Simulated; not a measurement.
# C2H3NS: single points with varied inputs, part 2 of 2

Gaussian basis; the settings change from run to run.

## Step 7: BLYP/x2c-TZVPPall

Options: charge +1, multiplicity 2, D3(BJ) with three-body dispersion.

The input, in.yaml:

```yaml
crystal:
  periodic: [false, false, false]
  atoms:
    - {symbol: C, position_ang: [-0.997297, 0.377698, -0.401056]}
    - {symbol: N, position_ang: [-0.005420, 0.969694, 0.146518]}
    - {symbol: C, position_ang: [0.794261, -0.230788, 0.314789]}
    - {symbol: S, position_ang: [-0.507368, -1.301882, -0.451689]}
    - {symbol: H, position_ang: [-1.924303, 0.824895, -0.749808]}
    - {symbol: H, position_ang: [0.982064, -0.485788, 1.358038]}
    - {symbol: H, position_ang: [1.719165, -0.221929, -0.262392]}
basis:
  gaussian: {orbitals: x2c-TZVPPall}
total_charge: 1
magnetization: {spin_polarized: true, initial_magnetization: 1}
hamiltonian: {xc: {name: BLYP}, dispersion: d3bjatm}
```

Run with:

```bash
$ dft run in.yaml --threads 2 --pin off --events-out ev --progress --plain --max-ram 4352MiB
```

Output:

```text
Functional definition: BLYP
  name "BLYP"
  cite "Becke, Phys. Rev. A 38, 3098 (1988) doi:10.1103/PhysRevA.38.3098"
  cite "Lee, Yang & Parr, Phys. Rev. B 37, 785 (1988) doi:10.1103/PhysRevB.37.785"
  parameter beta = 0.0042
  parameter a = 0.04918
  parameter b = 0.132
  parameter c = 0.2533
  parameter d = 0.349
  exchange = b88_x(beta = beta)
  correlation = lyp_c(a = a, b = b, c = c, d = d)
984 factors; their error is unknown
mean field evaluation 1: about -14435.7093 eV, gradient 8.3e1 eV
mean field evaluation 2: about -14103.2363 eV, gradient 2.3e2 eV
mean field evaluation 4: about -14464.0443 eV, gradient 3.3e1 eV
mean field evaluation 8: about -14469.3972 eV, gradient 1.3e0 eV
mean field evaluation 16: about -14469.3746 eV, gradient 4.5e-3 eV
mean field evaluation 32: about -14467.4824 eV, gradient 1.7e1 eV
mean field -14469.37456130 eV, -531.7397074335 hartree, gradient 8.6e-6 eV, S^2 0.759595; 4 other end points of the search recorded, 0 dependent functions left out
reference -14469.37484388 eV, -531.7397178179 hartree; 19, 18 occupied and 158, 159 virtual orbitals, 984 factors
Total energy: -14469.69723825 eV, -531.7515655927 hartree
Relativity: scalar
```

It took 9.5 s on 2 threads of Arm Neoverse V2, shared host; peak memory 0.4 GiB.

⟨S²⟩ 0.760.

## Step 8: wB97X/def2-TZVPP

This run has charge +1, multiplicity 2, atoms shaken by 0.15 Å, density fitting with def2-universal-jkfit, finite nuclei.

The input, in.yaml:

```yaml
crystal:
  periodic: [false, false, false]
  atoms:
    - {symbol: C, position_ang: [-0.903986, 0.432180, -0.378596]}
    - {symbol: N, position_ang: [0.063420, 0.951777, 0.143000]}
    - {symbol: C, position_ang: [0.631041, -0.234605, 0.331431]}
    - {symbol: S, position_ang: [-0.565030, -1.448284, -0.493044]}
    - {symbol: H, position_ang: [-1.917117, 0.717604, -0.662718]}
    - {symbol: H, position_ang: [0.736532, -0.439363, 1.511408]}
    - {symbol: H, position_ang: [1.901908, 0.005292, -0.117586]}
basis:
  gaussian: {orbitals: def2-TZVPP, fitting: {mean_field: def2-universal-jkfit}, nuclear_model: gaussian}
total_charge: 1
magnetization: {spin_polarized: true, initial_magnetization: 1}
hamiltonian: {xc: {name: wB97X}}
output: {forces: true}
```

Same command.

Output:

```text
Functional definition: wB97X
  name "wB97X"
  cite "Chai & Head-Gordon, J. Chem. Phys. 128, 084106 (2008) doi:10.1063/1.2834918"
  cite "Becke, J. Chem. Phys. 107, 8554 (1997) doi:10.1063/1.475007"
  parameter omega = 0.3/bohr
  parameter cx = 0.157706
  parameter cx1 = 0.726479
  parameter cx2 = 1.04760
  parameter cx3 = -5.70635
  parameter cx4 = 13.2794
  parameter css1 = -4.33879
  parameter css2 = 18.2308
  parameter css3 = -31.7430
  parameter css4 = 17.2901
  parameter cos1 = 2.37031
  parameter cos2 = -11.3995
  parameter cos3 = 6.58405
  parameter cos4 = -3.78132
  # The coefficients of nought are those of the uniform gas.
  exchange = spin_sum(e_x_unif_sr(omega)*poly(b97_u_x, 1 - cx, cx1, cx2, cx3, cx4)) + cx*exact_x_sr(omega)
      + exact_x_lr(omega)
  correlation = spin_sum(e_c_pw_same_spin*poly(b97_u_same, 1, css1, css2, css3, css4))
      + integral(e_c_pw_opposite_spin*poly(b97_u_opposite, 1, cos1, cos2, cos3, cos4))
409 factors; integrals over basis functions are off by at most 1.3e0 eV
409 factors; integrals over basis functions are off by at most 1.4e-6 eV
mean field evaluation 1: about -14422.7658 eV, gradient 5.3e1 eV
mean field evaluation 2: about -14395.0895 eV, gradient 8.7e1 eV
mean field evaluation 4: about -14435.1904 eV, gradient 5.9e0 eV
mean field evaluation 8: about -14435.4164 eV, gradient 2.7e-1 eV
mean field evaluation 16: about -14435.4264 eV, gradient 1.3e-2 eV
mean field evaluation 32: about -14435.2783 eV, gradient 2.1e0 eV
mean field -14435.42639521 eV, -530.4921353407 hartree, gradient 6.1e-5 eV, S^2 0.761449; 2 other end points of the search recorded, 0 dependent functions left out
the calculation of the forces begins
reference -14435.42636910 eV, -530.4921343811 hartree; 19, 18 occupied and 158, 159 virtual orbitals, 409 factors
Total energy: -14435.42636910 eV, -530.4921343811 hartree
Atom 0 at    -0.903986     0.432180    -0.378596 Å, force    -5.235768    -0.312477    -2.168093 eV/Å
Atom 1 at     0.063420     0.951777     0.143000 Å, force    -1.668949     3.199282    -0.036978 eV/Å
Atom 2 at     0.631041    -0.234605     0.331431 Å, force     9.568737    -2.899701     3.600613 eV/Å
Atom 3 at    -0.565030    -1.448284    -0.493044 Å, force     0.971720     1.774583     0.516851 eV/Å
Atom 4 at    -1.917117     0.717604    -0.662718 Å, force     0.353978     0.430330    -0.220372 eV/Å
Atom 5 at     0.736532    -0.439363     1.511408 Å, force    -0.182978    -0.130398    -2.771833 eV/Å
Atom 6 at     1.901908     0.005292    -0.117586 Å, force    -3.806740    -2.061619     1.079812 eV/Å
Dipole moment:    -0.113102    -0.287634    -0.030550 e Å
```

It took 14 s on 2 threads of Arm Neoverse V2, shared host; peak memory 0.44 GiB.

Largest force 10.627 eV/Å, ⟨S²⟩ 0.761.

## Step 9: CCSD/def2-SVP

Options: coordinates scaled by 0.92.

The input, in.yaml:

```yaml
crystal:
  periodic: [false, false, false]
  atoms:
    - {symbol: C, position_ang: [-0.917514, 0.347482, -0.368971]}
    - {symbol: N, position_ang: [-0.004987, 0.892119, 0.134796]}
    - {symbol: C, position_ang: [0.730720, -0.212325, 0.289606]}
    - {symbol: S, position_ang: [-0.466779, -1.197732, -0.415554]}
    - {symbol: H, position_ang: [-1.770359, 0.758904, -0.689823]}
    - {symbol: H, position_ang: [0.903498, -0.446925, 1.249395]}
    - {symbol: H, position_ang: [1.581632, -0.204174, -0.241401]}
basis:
  gaussian: {orbitals: def2-SVP}
hamiltonian: {xc: {name: HF}}
correlation: {method: ccsd}
```

Launched as before.

Output:

```text
Functional definition: HF
  name "HF"
  cite "Fock, Z. Phys. 61, 126 (1930) doi:10.1007/BF01340294"
  parent pbe
  exchange = exact_x
  correlation = 0
743 factors; integrals over basis functions are off by at most 1.2e-3 eV
mean field evaluation 1: about -14395.0259 eV, gradient 3.1e1 eV
mean field evaluation 2: about -14395.0338 eV, gradient 3.1e1 eV
mean field evaluation 4: about -14397.5868 eV, gradient 3.3e0 eV
mean field evaluation 8: about -14397.6453 eV, gradient 1.5e-1 eV
mean field evaluation 16: about -14397.6311 eV, gradient 8.9e-1 eV
mean field -14397.64547742 eV, -529.1037122206 hartree, gradient 1.6e-6 eV, S^2 0.000000; 0 other end points of the search recorded, 0 dependent functions left out
8 core orbitals not correlated: weight in the atoms' cores, before any rotation towards them, 1.000 or more for the frozen orbitals, at most 0.000 for the correlated occupied ones
reference -14397.64547742 eV, -529.1037122206 hartree; 11, 11 occupied and 56, 56 virtual orbitals, 743 factors
second order -14.79256650 eV of doubles, -0.00000000 eV of singles
cycle   1  -15.16231601 eV  change   -3.7e-1 eV  update   8.4e-2
cycle   2  -15.55680850 eV  change   -3.9e-1 eV  update   2.4e-2
cycle   3  -15.63029240 eV  change   -7.3e-2 eV  update   1.2e-2
cycle   4  -15.62491209 eV  change    5.4e-3 eV  update   3.0e-3
cycle   5  -15.62559018 eV  change   -6.8e-4 eV  update   1.4e-3
cycle   6  -15.62545817 eV  change    1.3e-4 eV  update   4.2e-4
cycle   7  -15.62527801 eV  change    1.8e-4 eV  update   1.8e-4
cycle   8  -15.62526652 eV  change    1.1e-5 eV  update   5.9e-5
cycle   9  -15.62526545 eV  change    1.1e-6 eV  update   1.8e-5
Total energy: -14413.27074287 eV, -529.6779301348 hartree
```

Run time: 1.1 s. Hardware: 2 threads of Arm Neoverse V2, shared host.

T1 0.012.

## Step 10: r2SCAN50/def2-SVP

This run has atoms shaken by 0.08 Å, high accuracy.

The input, in.yaml:

```yaml
crystal:
  periodic: [false, false, false]
  atoms:
    - {symbol: C, position_ang: [-0.899633, 0.422287, -0.358787]}
    - {symbol: N, position_ang: [0.000304, 1.040805, 0.231565]}
    - {symbol: C, position_ang: [0.765237, -0.249250, 0.407930]}
    - {symbol: S, position_ang: [-0.485879, -1.410422, -0.521649]}
    - {symbol: H, position_ang: [-2.072107, 0.709362, -0.648169]}
    - {symbol: H, position_ang: [1.100715, -0.445561, 1.298583]}
    - {symbol: H, position_ang: [1.641716, -0.254224, -0.296762]}
basis:
  gaussian: {orbitals: def2-SVP}
hamiltonian: {xc: {name: r2SCAN50}}
accuracy: high
output: {forces: true}
```

Launched as before.

Output:

```text
Functional definition: r2SCAN50
  name "r2SCAN50"
  cite "Bursch, Neugebauer, Ehlert & Grimme, J. Chem. Phys. 156, 134105 (2022) doi:10.1063/5.0086040"
  cite "Furness, Kaplan, Ning, Perdew & Sun, J. Phys. Chem. Lett. 11, 8208 (2020) doi:10.1021/acs.jpclett.0c02405"
  cite "Furness, Kaplan, Ning, Perdew & Sun, J. Phys. Chem. Lett. 11, 9248 (2020) doi:10.1021/acs.jpclett.0c03077"
  parent r2scan
  parameter a = 0.5
  parameter k0 = 0.174
  parameter k1 = 0.065
  parameter a1 = 4.9479
  exchange = (1 - a)*r2scan_x(k0 = k0, k1 = k1, a1 = a1) + a*exact_x
  correlation = r2scan_c
1755 factors; integrals over basis functions are off by at most 4.0e-9 eV
mean field evaluation 1: about -14432.1446 eV, gradient 3.2e1 eV
mean field evaluation 2: about -14430.4629 eV, gradient 4.2e1 eV
mean field evaluation 4: about -14434.5558 eV, gradient 1.6e0 eV
mean field evaluation 8: about -14435.0312 eV, gradient 2.4e-1 eV
mean field evaluation 16: about -14435.0314 eV, gradient 3.5e-5 eV
mean field -14435.03139861 eV, -530.4776194833 hartree, gradient 3.5e-8 eV, S^2 0.000000; 0 other end points of the search recorded, 0 dependent functions left out
the calculation of the forces begins
reference -14435.03139894 eV, -530.4776194953 hartree; 19, 19 occupied and 56, 56 virtual orbitals, 1755 factors
Total energy: -14435.03139894 eV, -530.4776194953 hartree
Atom 0 at    -0.899633     0.422287    -0.358787 Å, force    -5.433367    -1.456936    -1.547478 eV/Å
Atom 1 at     0.000304     1.040805     0.231565 Å, force     1.060416    -2.748003     0.595296 eV/Å
Atom 2 at     0.765237    -0.249250     0.407930 Å, force    -0.459140     2.162102    -7.918211 eV/Å
Atom 3 at    -0.485879    -1.410422    -0.521649 Å, force     0.621157     3.395820     1.692613 eV/Å
Atom 4 at    -2.072107     0.709362    -0.648169 Å, force     3.642824    -0.099249     0.530177 eV/Å
Atom 5 at     1.100715    -0.445561     1.298583 Å, force     1.274366    -1.444724     5.801416 eV/Å
Atom 6 at     1.641716    -0.254224    -0.296762 Å, force    -0.706255     0.190991     0.846186 eV/Å
Dipole moment:     0.047453    -0.131869     0.016009 e Å
```

It took 7.5 s on 2 threads of Arm Neoverse V2, shared host; peak memory 0.26 GiB.

Largest force 8.221 eV/Å, dipole 0.68 D.

## Step 11: All runs side by side

| level | charge | multiplicity | geometry | functions | energy (eV) | time |
| --- | --- | --- | --- | --- | --- | --- |
| B2GP-PLYP/def2-mTZVPP | 0 | 1 | relaxed | 104 | -14438.638 | 4.8 s |
| CAM-B3LYP/pcseg-2 | 0 | 1 | relaxed | 166 | -14475.279 | 3.2 s |
| PBE0/cc-pVDZ | 0 | 1 | relaxed | 75 | -14439.041 | 1.2 s |
| B2PLYP/def2-mTZVP | 0 | 1 | relaxed | 88 | -14440.332 | 2.9 s |
| B2PLYP/ANO-RCC-VTZP | 0 | 1 | relaxed | 166 | -14473.630 | 20 s |
| BLYP/x2c-TZVPPall | 1 | 2 | relaxed | 177 | -14469.697 | 9.5 s |
| wB97X/def2-TZVPP | 1 | 2 | shaken | 177 | -14435.426 | 14 s |
| CCSD/def2-SVP | 0 | 1 | scaled | 75 | -14413.271 | 1.1 s |
| r2SCAN50/def2-SVP | 0 | 1 | shaken | 75 | -14435.031 | 7.5 s |

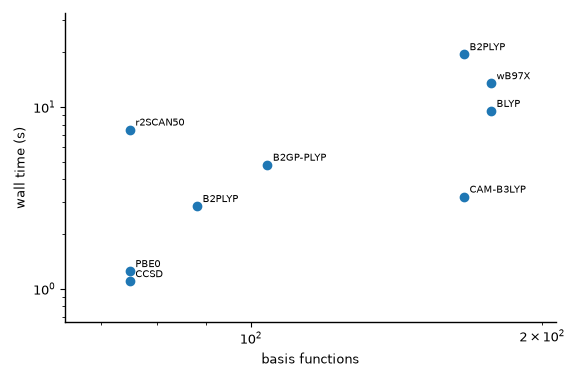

Wall time against the number of basis functions (shared host).

## Step 12: Summary of results

This closing draws on all 2 parts.

```
                                         quantity                      value
                                             runs                          9
                                         quickest       CCSD/def2-SVP, 1.1 s
                                          slowest  B2PLYP/ANO-RCC-VTZP, 20 s
spread of total energies, same state and geometry                    36.6 eV
                  dipole, same state and geometry             0.77 to 0.99 D
```

**Reading.** Run time spans a factor of 18, from CCSD/def2-SVP to B2PLYP/ANO-RCC-VTZP. The jobs differ in tasks and options as well as level. The totals spread over 37 eV; they can't be compared across methods or bases. Some of these runs are scalar-relativistic and others not, which shifts the totals of all-electron atoms past neon by eV; core potentials, where a basis has them, take the core out of the total altogether. At the PBE0-D4/def2-TZVP geometry and in the same state, runs without warnings or point charges leave forces up to 0.79 eV/Å (B2GP-PLYP/def2-mTZVPP), against 8.2 eV/Å where the atoms were moved. At that geometry and state the dipole changes by 29 % between the lowest and highest value.
